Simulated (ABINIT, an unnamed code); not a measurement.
# Ca2Ge (Fm-3m): G0W0 with ABINIT, start to end, part 2 of 2

Wanted: ground state, empty states, screening and self-energy for Ca2Ge (Fm-3m).

ABINIT 10.8.3.22 (patched build); LDA and many-body steps on it, plane waves. Known limits of the many-body steps: not at the basis limit; exchange with frozen shells missing; mesh may overstate the screening; no spin-orbit coupling; coarse k mesh.

So far. Step 2 (Ground state): The gap is direct, at (0.500, 0.500, 0.000). Step 3 (Empty states on the mesh, 2×2×2 mesh, 183 bands): On this mesh the gap is 0.548 eV.

**4. Screening, 2×2×2 mesh, 167 bands, screening to 176.9 eV**

The RPA dielectric matrix is built and inverted for each q.

This step: RPA screening on LDA, plane waves, norm-conserving pseudopotentials.

run.abi

```
acell 3*1.0 Angstrom
rprim 
  -0.000000000000 3.593705330000 3.593705330000
  3.593705330000 -0.000000000000 3.593705330000
  3.593705330000 3.593705330000 -0.000000000000
ntypat 2
znucl 20 32
natom 3
typat 1 1 2
xred 
  0.750000000000 0.750000000000 0.750000000000
  0.250000000000 0.250000000000 0.250000000000
  0.000000000000 0.000000000000 0.000000000000
pp_dirpath "pseudos"
pseudos "Ca.upf, Ge.upf"
ecut 35
ngkpt 2 2 2
nshiftk 1
shiftk 0 0 0
kptopt 1
chksymbreak 0
istwfk *1
occopt 1
irdwfk 1
optdriver 3
nband 167
ecuteps 6.5
inclvkb 2
awtr 1
symchi 1
indata_prefix "in"
outdata_prefix "out"
tmpdata_prefix "tmp"
```

Run with:

```bash
abinit run.abi > log
```

Numbers of over 12 decimals in the logs are rounded to 6 here.

The log of the run:

```text
.Version 10.8.3.22 of ABINIT. v10.8.2 released Aug 2026.

 Symmetries : space group Fm -3 m (#225); Bravais cF (face-center cubic)
[... echo of the input left out ...]
== DATASET  1 ==================================================================
-   mpi_nproc: 1, omp_nthreads: -1 (-1 if OMP is not activated)

--- !DatasetInfo
iteration_state: {dtset: 1, }
dimensions: {natom: 3, nkpt: 3, mband: 167, nsppol: 1, nspinor: 1, nspden: 1, mpw: 6230, }
cutoff_energies: {ecut:  35.0, pawecutdg:  -1.0, }
electrons: {nelect:   3.40000000E+01, charge:   0.00000000E+00, occopt:   1.00000000E+00, tsmear:   1.00000000E-02, }

 SCREENING: Calculation of the susceptibility and dielectric matrices

 Based on a program developped by R.W. Godby, V. Olevano, G. Onida, and L. Reining.
 Incorporated in ABINIT by V. Olevano, G.-M. Rignanese, and M. Torrent.
.Using double precision arithmetic ; gwpc =  8

[... cell and pseudopotentials left out ...]
--------------------------------------------------------------------------------

 ==== K-mesh for the wavefunctions ====
 Number of points in the irreducible wedge :     3
[... list of points left out ...]
 Together with 48 symmetry operations and time-reversal symmetry
 yields     8 points in the full Brillouin Zone.

 ==== Q-mesh for the screening function ====
 Number of points in the irreducible wedge :     3
[... list of points left out ...]
 Together with 48 symmetry operations and time-reversal symmetry
 yields     8 points in the full Brillouin Zone.

 setmesh: FFT mesh size selected  =    40x   40x   40
          total number of points  =        64000

 vcoul_init : cutoff-mode = AUXILIARY_FUNCTION
 q-points for optical limit:   1
     1)      0.000010    0.000020    0.000030

- screening: taking advantage of time-reversal symmetry
- Maximum band index for partially occupied states nbvw = 17
- Remaining bands to be divided among processors   nbcw = 150
- Number of bands treated by each node ~150

 Number of electrons calculated from density =   34.0000; Expected =   34.0000
 average of density, n =  0.054278
 r_s =    1.6384
 omega_plasma =   22.4734 [eV]

 calculating chi0 at frequencies [eV] :
  1    0.000000E+00    0.000000E+00
  2    0.000000E+00    2.247336E+01

--------------------------------------------------------------------------------
  q-point number  1        q = ( 0.000000, 0.000000, 0.000000) [r.l.u.]
--------------------------------------------------------------------------------
[... chi0 elements left out ...]
 For q-point:  0.000010 0.000020 0.000030
  dielectric constant =  63.4150
  dielectric constant without local fields =  83.8234

  Average fulfillment of the sum rule on Im[epsilon] for q-point    1 :     62.12  [%]
[... wings left out ...]
  q-point number  2        q = ( 0.500000, 0.000000, 0.000000) [r.l.u.]
--------------------------------------------------------------------------------
[... chi0 elements left out ...]
  Average fulfillment of the sum rule on Im[epsilon] for q-point    2 :     66.06  [%]

 [... 1 further q-points ...]
```

This step gave:

* ε∞ with local fields, on this mesh, along the program's q direction: 63.41
* the same without local fields: 83.82
* plasma frequency: 22.47 eV
* plane waves in the screening matrix: 531

Local fields lower ε∞ by 24 %. On a Γ-centred mesh this coarse the value itself is usually too large, while a short band sum pulls it down.

**5. Self-energy, 2×2×2 mesh, 167 bands, screening to 176.9 eV**

The self-energy is evaluated for the states that the input lists, and the levels follow from it, in one-shot runs by the linearised quasiparticle equation.

This step: G0W0 on LDA, plane waves, norm-conserving pseudopotentials.

run.abi, as its differences from that of step 4:

```diff
@@ -24,8 +24,17 @@
 irdwfk 1
-optdriver 3
+optdriver 4
 nband 167
+gwcalctyp 0
+ecutsigx 35
+symsigma 1
+nkptgw 2
+kptgw 
+  0.5000000000 0.5000000000 0.0000000000
+  0.0000000000 0.0000000000 0.0000000000
+bdgw 
+  16 19
+  15 20
 ecuteps 6.5
-inclvkb 2
-awtr 1
-symchi 1
+irdscr 1
+ppmodel 1
 indata_prefix "in"
```

Run with:

```bash
abinit run.abi > log
```

The log of the run:

```text
.Version 10.8.3.22 of ABINIT. v10.8.2 released Aug 2026.

 Symmetries : space group Fm -3 m (#225); Bravais cF (face-center cubic)
[... echo of the input left out ...]
== DATASET  1 ==================================================================
-   mpi_nproc: 1, omp_nthreads: -1 (-1 if OMP is not activated)

--- !DatasetInfo
iteration_state: {dtset: 1, }
dimensions: {natom: 3, nkpt: 3, mband: 167, nsppol: 1, nspinor: 1, nspden: 1, mpw: 6230, }
cutoff_energies: {ecut:  35.0, pawecutdg:  -1.0, }
electrons: {nelect:   3.40000000E+01, charge:   0.00000000E+00, occopt:   1.00000000E+00, tsmear:   1.00000000E-02, }

 SIGMA: Calculation of the GW corrections

 Based on a program developped by R.W. Godby, V. Olevano, G. Onida, and L. Reining.
 Incorporated in ABINIT by V. Olevano, G.-M. Rignanese, and M. Torrent.
.Using double precision arithmetic ; gwpc =  8

[... cell and pseudopotentials left out ...]
--------------------------------------------------------------------------------

 ==== K-mesh for the wavefunctions ====
 Number of points in the irreducible wedge :     3
[... list of points left out ...]
 Together with 48 symmetry operations and time-reversal symmetry
 yields     8 points in the full Brillouin Zone.

 ==== Q-mesh for screening function ====
 Number of points in the irreducible wedge :     3
[... list of points left out ...]
 Together with 48 symmetry operations and time-reversal symmetry
 yields     8 points in the full Brillouin Zone.

 vcoul_init : cutoff-mode = AUXILIARY_FUNCTION
 q-points for optical limit:   1
     1)      0.000010    0.000020    0.000030
 setmesh: FFT mesh size selected  =    54x   54x   54
          total number of points  =       157464

 Number of electrons calculated from density =   34.0000; Expected =   34.0000
 average of density, n =  0.054278
 r_s =    1.6384
 omega_plasma =   22.4734 [eV]

 === KS Band Gaps ===
  >>>> For spin  1
   Minimum direct gap =   0.5482 [eV], located at k-point      :   0.5000  0.5000  0.0000
   Fundamental gap    =   0.5482 [eV], Top of valence bands at :   0.5000  0.5000  0.0000
                                       Bottom of conduction at :   0.5000  0.5000  0.0000
 SIGMA fundamental parameters:
 PLASMON POLE MODEL  1
 number of plane-waves for SigmaX                 6183
 number of plane-waves for SigmaC and W            531
 number of plane-waves for wavefunctions          6183
 number of bands                                   167
 number of independent spin polarizations            1
 number of spinorial components                      1
 number of k-points in IBZ                           3
 number of q-points in IBZ                           3
 number of symmetry operations                      48
 number of k-points in BZ                            8
 number of q-points in BZ                            8
 number of frequencies for dSigma/dE                 9
 frequency step for dSigma/dE [eV]                0.25
 number of omega for Sigma on real axis              0
 max omega for Sigma on real axis  [eV]           0.00
 zcut for avoiding poles [eV]                     0.10

 EPSILON^-1 parameters (SCR file):
 dimension of the eps^-1 matrix on file            531
 dimension of the eps^-1 matrix used               531
 number of plane-waves for wavefunctions          6183
 number of bands                                   167
 number of q-points in IBZ                           3
 number of frequencies                               2
 number of real frequencies                          1
 number of imag frequencies                          1

 matrix elements of self-energy operator (all in [eV])

 Perturbative Calculation

--- !SelfEnergy_ee
iteration_state: {dtset: 1, }
kpoint     : [   0.500,    0.500,    0.000, ]
spin       : 1
KS_gap     :    0.548
QP_gap     :    1.297
Delta_QP_KS:    0.749
data: !SigmaeeData |
     Band     E0 <VxcDFT>   SigX SigC(E0)      Z dSigC/dE  Sig(E)    E-E0       E
       16   3.440 -10.703 -12.366   1.197   0.768  -0.302 -11.061  -0.358   3.082
       17   3.440 -10.703 -12.366   1.197   0.768  -0.302 -11.061  -0.358   3.082
       18   3.988  -8.170  -3.892  -3.778   0.783  -0.277  -7.778   0.391   4.379
       19   5.084 -10.729  -5.225  -4.382   0.771  -0.296  -9.864   0.865   5.949

--- !SelfEnergy_ee
iteration_state: {dtset: 1, }
kpoint     : [   0.000,    0.000,    0.000, ]
spin       : 1
KS_gap     :    1.561
QP_gap     :    1.929
Delta_QP_KS:    0.367
data: !SigmaeeData |
     Band     E0 <VxcDFT>   SigX SigC(E0)      Z dSigC/dE  Sig(E)    E-E0       E
       15   3.044 -10.949 -11.991   0.965   0.766  -0.306 -11.008  -0.060   2.985
       16   3.044 -10.949 -11.991   0.965   0.766  -0.306 -11.008  -0.060   2.985
       17   3.044 -10.949 -11.991   0.965   0.766  -0.306 -11.008  -0.060   2.985
       18   4.606  -9.138  -4.890  -3.854   0.782  -0.279  -8.830   0.308   4.914
       19   5.251 -11.827  -5.754  -4.592   0.766  -0.305 -10.692   1.135   6.386
       20   5.251 -11.827  -5.754  -4.592   0.766  -0.305 -10.692   1.135   6.386

== END DATASET(S) ==============================================================
================================================================================

 -outvars: echo values of variables after computation  --------
           etotal      0.0000000000E+00
            nband         167
             nkpt           3
          spgroup         225
 [... the other variables as echoed above ...]

 Calculation completed.
```

This step gave:

```
G0W0 gap on the points computed              : 1.297 eV
starting gap on the mesh                     : 0.5483 eV
k of the valence top                         : 0.5, 0.5, 0
k of the conduction bottom                   : 0.5, 0.5, 0
Z at the valence top                         : 0.768
Z at the conduction bottom                   : 0.783
least direct G0W0 gap on the computed points : 1.297 eV
```

The gap on the mesh goes from 0.55 eV to 1.30 eV, a correction of +0.75 eV.

Limits: finite bands, cutoff and mesh; exchange with frozen shells missing; no spin-orbit coupling; coarse k mesh. v1 is the top filled band, c1 the lowest empty one. Levels before and after the correction, in eV, zero at the valence-band top of each column:

|  | conduction bottom | valence top |
| --- | --- | --- |
| Kohn-Sham | 0.55 | 0.00 |
| G0W0 | 1.30 | 0.00 |

|  | level | energy (eV) |
| --- | --- | --- |
| Kohn-Sham | (0.5 0.5 0) v2-v1 | 0.000 |
| Kohn-Sham | (0.5 0.5 0) c1 | 0.548 |
| Kohn-Sham | (0.5 0.5 0) c2 | 1.644 |
| G0W0 | (0.5 0.5 0) v2-v1 | 0.000 |
| G0W0 | (0.5 0.5 0) c1 | 1.297 |
| G0W0 | (0.5 0.5 0) c2 | 2.867 |

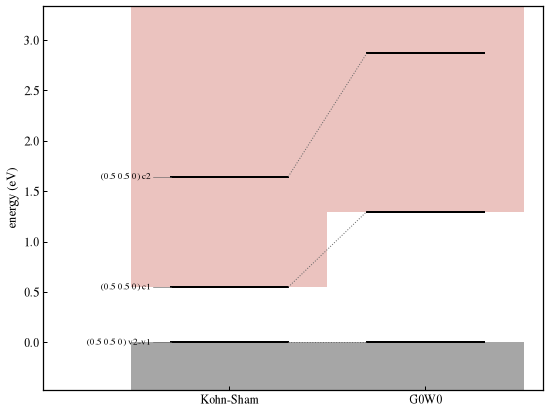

Levels before and after the correction. Shaded: valence and conduction bands.

**7. Outcome**

| Property | Result |
| --- | --- |
| LDA gap | 0.55 eV, direct |
| G0W0 gap on the mesh | 1.30 eV |
| GW settings | 2×2×2 mesh, 167 bands, screening to 176.9 eV, Godby-Needs plasmon pole |
| known limits | not at the basis limit; exchange with frozen shells missing; mesh may overstate the screening; no spin-orbit coupling; coarse k mesh |

What this shows: G0W0 moves the gap on the mesh from 0.55 eV to 1.30 eV (+0.75 eV), with Z of 0.77 and 0.78 at the edges. Local fields lower the RPA ε∞ on this mesh from 83.82 to 63.41; a Γ-centred mesh this coarse tends to raise both, most where the direct gap is narrow, while a short band sum lowers them. Only 2 of the mesh's irreducible points were corrected, so a valley elsewhere could overtake. Bands and cutoff are finite, so the gap is not at the basis limit. The miss can reach some tenths of an eV and take either sign; the mesh is an error of its own. In the G0W0 run levels were corrected at 2 k points alone, so a gap called «on the mesh» is the least over those, and an edge elsewhere would be missed. The 2×2×2 mesh is coarse for this cell, which bears on the long-range parts of exchange and screening. The norm-conserving file of at least one element keeps a d shell over frozen s and p shells of the same row. Exchange with those shells is missing from the self-energy, an error of 0.3 to 0.9 eV in cases checked, whose sign depends on which edge lies on those atoms. The RPA ε∞ on this mesh reaches over 25; with a narrow direct gap a coarse mesh can overstate it, and the correction is then too small. The many-body steps are scalar-relativistic: spin-orbit coupling is not in them.

[Paths, hosts, dates, memory and timing lines, banners, echoed tables and standing remarks are left out of the program output.]

[Logs are printed without paths, hosts, clocks, repeated set-up lines and the standing remarks that a program may print on its own settings, such as how far it seeks lower states.]

[Runs of the session that timed out or met a known fault of the program may be left out.]

[Hosts, paths, dates, database ids (printed as entryN), source tags and the programs' standing remarks are cut or masked in the printed files.]

[G0W0 gaps are taken among the corrected bands and points alone; a level outside them can change the order at an edge.]

[Where the unnamed code stands beside ABINIT at settings called matched, ABINIT's density can come from a denser mesh and the files from another edition; pairs whose starting gaps differed by over 0.03 eV were left out, so agreement reads better than it is.]
